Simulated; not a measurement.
## Single-point calculation of TiPd3

TiPd3 (Pm-3m, 4 atoms in the cell), computed with DFT, r2SCAN, plane waves, PAW, Ueff = 8 eV on Pd d, no spin polarisation.

The structure derives from an entry of the Crystallography Open Database.

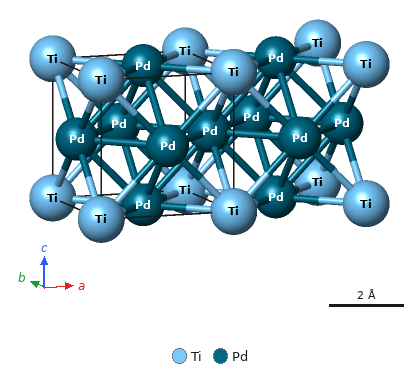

*The structure (ball-and-stick view of the cell of the calculation, repeated 2 × 1 × 1, seen slightly off an axis). An atom can appear more than once, as a periodic image.*

Near neighbours in the periodic cell (some may lie outside the picture): Ti has 12 Pd at 2.70 Å; Pd has 8 Pd at 2.70 Å and 4 Ti at 2.70 Å.

## The input
```yaml
crystal:
  lattice:
    - [3.820000731, 0.0, 0.0]
    - [0.0, 3.820000731, 0.0]
    - [0.0, 0.0, 3.820000731]
  atoms:
    - { symbol: Ti, position: [0.0, 0.0, 0.0] }
    - { symbol: Pd, position: [0.0, 0.5, 0.5] }
    - { symbol: Pd, position: [0.5, 0.0, 0.5] }
    - { symbol: Pd, position: [0.5, 0.5, 0.0] }
basis:
  ecutwfc: 500
  ecutrho_ratio: 4
kpoints:
  mp_grid: { grid: [10, 10, 10] }
hamiltonian:
  xc: r2scan
  hubbard: { sites: [{ species: Pd, l: d, u_eff: 8.0 }], double_counting: fll }
scf:
  occupations: { method: gaussian, width: 0.05 }
output:
  forces: true
  stress: true
```

Launched with:
```bash
dft run input.yaml --threads 4 --pin off --max-ram 9216MiB --backend cpu --events-out ev --progress --plain --runs-dir out
```

## What the program printed
```
Ti: projections on atomic orbitals take those of the free atom [Ne] 3s2 3p6 3d2 4s2, of charge +0.00 (hamiltonian.pseudopotentials.projection_atoms); the dataset's partial waves leave at most 4.1e-7 of an orbital's norm unspanned inside its sphere
Pd: projections on atomic orbitals take those of the free atom [Ar 3d10] 4s2 4p6 4d10, of charge +0.00 (hamiltonian.pseudopotentials.projection_atoms); the dataset's partial waves leave at most 1.0e-5 of an orbital's norm unspanned inside its sphere
Engine: dft, aarch64-unknown-linux-gnu
Pseudopotentials: kind: paw
Pseudopotential: Ti, paw, valence charge 12, recommended cutoff 500 eV (meta_gga), Ti.paw
Pseudopotential: Pd, paw, valence charge 18, recommended cutoff 500 eV (meta_gga), Pd.paw
Functional definition: r2SCAN
  parameter k0 = 0.174
  parameter k1 = 0.065
  parameter a1 = 4.9479
  exchange = r2scan_x(k0 = k0, k1 = k1, a1 = a1)
  correlation = r2scan_c
Crystal: 4 atoms, lattice volume = 55.743 Å³
Basis set: ecut = 500 eV, 1365 PW (Γ), exchange–correlation on 120×120×120 points (64 copies of the dense FFT grid, shifted against one another)
Bands: 38, of which v1, the nominal top of the filled ones, is band 33 counted from 1 (32 counted from 0)
Symmetry: 48 space group operations
Space group: Pm-3m (ITA 221), of the structure as read, at distance tolerance 3.8e-5 Å
k-points: 56 of 1000
Non-local potential: Ti, projectors of the file, l = 0: 3, l = 1: 2, l = 2: 3, l = 3: 1
Non-local potential: Pd, projectors of the file, l = 0: 2, l = 1: 2, l = 2: 2, l = 3: 1
PAW form: soft (Blöchl's): semilocal exchange-correlation on the pseudo side does not see the compensation charge
PAW frozen core: Ti, regenerated for the run's functional (the file was generated under x = pbe(κ = 0.804, μ = 0.2195149727645171), c = pbe(β = 0.06672455060314922))
PAW frozen core: Pd, regenerated for the run's functional (the file was generated under x = pbe(κ = 0.804, μ = 0.2195149727645171), c = pbe(β = 0.06672455060314922))
PAW one-centre angular grid: Ti, 590 points (default); XC on 160 Gauss nodes
PAW one-centre angular grid: Pd, 590 points (default); XC on 160 Gauss nodes
Initial density: superposition of atomic densities (chi_scale 0.1, normalization cell, long waves kept (reshape's long-wave potential 0.00 eV rms))
Initial wavefunctions: pseudopotential atomic-orbital guess
Functional: x = r2scan, c = r2scan; τ floored in thin density (d = 2e-4 eV/Å³)
SCF iter   1: F=—  HF=-23461.819976 eV  |F-HF|=—  |Δ(HF+E_count)|=         —  Δρ=1.69e-1  dr2=2.46e1  dr2_τ=5.03e-1  ethr=3.10e-3  ⟨swp⟩=5.0  Hψ=6517  notcnv=0
preconditioner: auto → Kerker (q_TF=auto, 2.806 Å⁻¹)  [metal: Δε(μ)=0.017 eV  Ē_g=5.094 eV  σ=0.050 eV  W_gap=0.18  n_scr=18 (ndim 8)  ℏωp=29.0 eV  f_vac=0.000  D(μ)=5.01/eV (n_scr^D=80)]
SCF iter   2: F=—  HF=-23458.489852 eV  |F-HF|=—  |Δ(HF+E_count)|=    3.33e0  Δρ=6.12e-2  dr2=1.74e0  dr2_τ=6.57e-1  ethr=3.10e-3  ⟨swp⟩=3.0  Hψ=4672  notcnv=0  defer=24
SCF iter   3: F=—  HF=-23458.544803 eV  |F-HF|=—  |Δ(HF+E_count)|=   5.50e-2  Δρ=2.83e-2  dr2=3.40e-1  dr2_τ=2.14e-2  ethr=2.64e-3  ⟨swp⟩=2.1  Hψ=3939  notcnv=0  defer=24
SCF iter   4: F=—  HF=-23458.608017 eV  |F-HF|=—  |Δ(HF+E_count)|=   6.32e-2  Δρ=7.81e-3  dr2=4.41e-2  dr2_τ=1.95e-3  ethr=5.16e-4  ⟨swp⟩=2.7  Hψ=4285  notcnv=0  defer=21
SCF iter   5: F=—  HF=-23458.614594 eV  |F-HF|=—  |Δ(HF+E_count)|=   6.58e-3  Δρ=2.37e-3  dr2=3.35e-3  dr2_τ=1.53e-4  ethr=6.69e-5  ⟨swp⟩=2.3  Hψ=3183  notcnv=0  defer=21
SCF iter   6: F=—  HF=-23458.615191 eV  |F-HF|=—  |Δ(HF+E_count)|=   5.97e-4  Δρ=1.42e-3  dr2=1.82e-3  dr2_τ=7.00e-5  ethr=5.07e-6  ⟨swp⟩=2.0  Hψ=4059  notcnv=0  defer=22
SCF iter   7: F=—  HF=-23458.615080 eV  |F-HF|=—  |Δ(HF+E_count)|=   1.11e-4  Δρ=6.67e-4  dr2=3.96e-4  dr2_τ=4.38e-6  ethr=2.76e-6  ⟨swp⟩=1.6  Hψ=2229  notcnv=0  defer=22
SCF iter   8: F=—  HF=-23458.615055 eV  |F-HF|=—  |Δ(HF+E_count)|=   2.52e-5  Δρ=1.11e-4  dr2=1.14e-5  dr2_τ=1.20e-7  ethr=6.00e-7  ⟨swp⟩=1.9  Hψ=2212  notcnv=0  defer=22
SCF iter   9: F=—  HF=-23458.615053 eV  |F-HF|=—  |Δ(HF+E_count)|=   1.46e-6  Δρ=2.26e-5  dr2=3.84e-7  dr2_τ=8.96e-9  ethr=1.73e-8  ⟨swp⟩=2.2  Hψ=3145  notcnv=0  defer=22
SCF iter  10: F=-23458.615053 eV  HF=-23458.615053 eV  |F-HF|=6.39e-9  |Δ(HF+E_count)|=   1.20e-7  Δρ=3.95e-6  dr2=8.75e-9  dr2_τ=4.14e-10  ethr=1.52e-10  ⟨swp⟩=6.5  Hψ=8310  notcnv=0
SCF 1 converged in 10 iterations: F = -23458.615053 eV  dr2 = 8.75e-9
  greatest PAW one-centre occupation: 1.004 electrons in one spin orbital (limit 2), on the Pd atom at site 1 (counted from 0), in its partial waves of l = 0
```

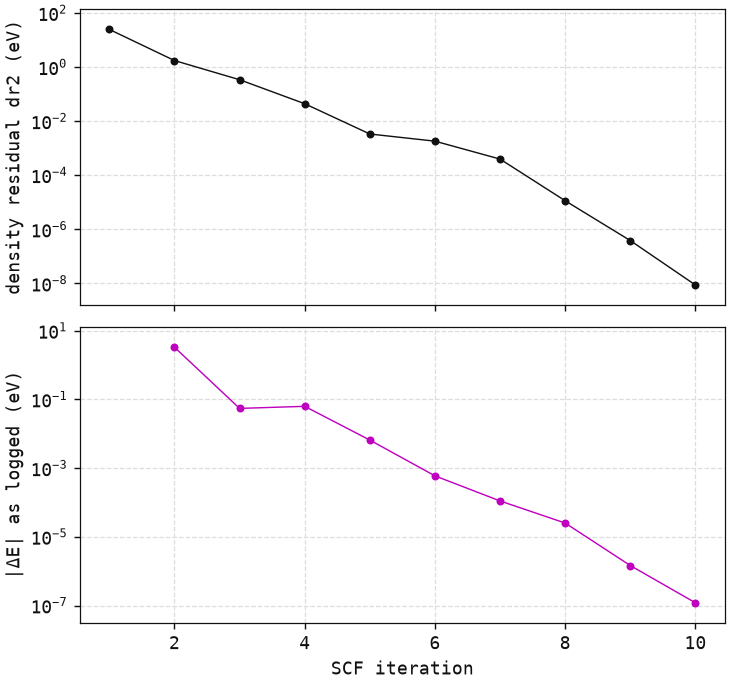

*Convergence of the self-consistent field: density residual dr2 and size of the energy change against the SCF iteration.*

The residual falls at every step.

```
SCF converged after 10 iterations
Free energy (F): -23458.615053 eV
Harris-Foulkes:  -23458.615053 eV  (|F-HF|=6.39e-9)
Internal energy: -23458.611938 eV  (E = F + TS)
E sigma→0 (E₀):  -23458.613495 eV
Entropy (-TS):   -0.003115 eV (-0.779 meV/atom)
Fermi energy:    20.213743 eV
--- Per-component energies (eV) ---
  E_band       = -613.499415
  E_kinetic    = 1839.570072
  E_local      = -5961.491569  (includes V_loc(G=0)·N_el)
  E_nonlocal   = 661.959760
  E_hartree    = 2481.874428
  E_xc         = -580.109913
  E_vxc        = -840.457505  (∫ρ·V_xc dr)
  E_hubbard    = 4.100903  (on-site DFT+U / exact-exchange correction)
  E_vhub       = -107.536539  (the Hubbard potential's part of the band-sum identity)
  E_paw        = -12377.667583  (= ΣΔE_a)
  E_vpaw       = -1230.878339  (= ΣTr[D̂ρ^β])
  E_aug_tail   = 0.000474  (compensation charges beyond the density's cutoff)
  E_vtau       = 61.587930  (kinetic-family band-sum trace: ∫τ·v_τ [+ j·A + Jᵃ·Aᵃ] dr)
  E_ewald      = -9525.238794
  E_core_change = -1.609717  (= ΣΔE_core)
  E_smearing   = -0.003115  (= −TS)
  E_closure    = 0.000000  (closes the sum)
  Σ components = -23458.615053   (vs F -23458.615053, Δ=0.00e0)
--- Forces (eV/Å), atoms counted from 1 ---
  atom   1  Ti    -0.00000000    -0.00000000    -0.00000000
  atom   2  Pd     0.00000000     0.00000000     0.00000000
  atom   3  Pd     0.00000000    -0.00000000     0.00000000
  atom   4  Pd     0.00000000    -0.00000000     0.00000000
  max |Σ_I F_I| component: 1.90e-28 eV/Å
--- Stress (GPa, compression-positive) ---
       19.524646      -0.000000       0.000000
        0.000000      19.524646       0.000000
        0.000000       0.000000      19.524646
  P = ⅓ Tr σ = 19.5246 GPa (195.246 kbar)
Occupation matrices written to [file]
```

## Key numbers

- outcome: converged
- space group (tolerance 0.01 Å): Pm-3m (221)
- electrons treated: 66
- free energy: −23458.6151 eV
- Fermi energy: 20.214 eV
- pressure: 19.52 GPa
- largest force (length of the vector): under 0.001 eV/Å
- hardware: 4 threads of Arm Neoverse V2, 24 GiB of memory available, shared host
- wall time: 6.3 s (CPU time 22 s)
- peak memory: 0.63 GiB

Settings chosen away from the usual ones: hamiltonian.hubbard = {"sites": [{"species": "Pd", "l": "d", "u_eff": 8.0}], "double_counting": "fll"}. The cell is under a pressure of 19.5 GPa at this level, so it is not at its equilibrium volume.
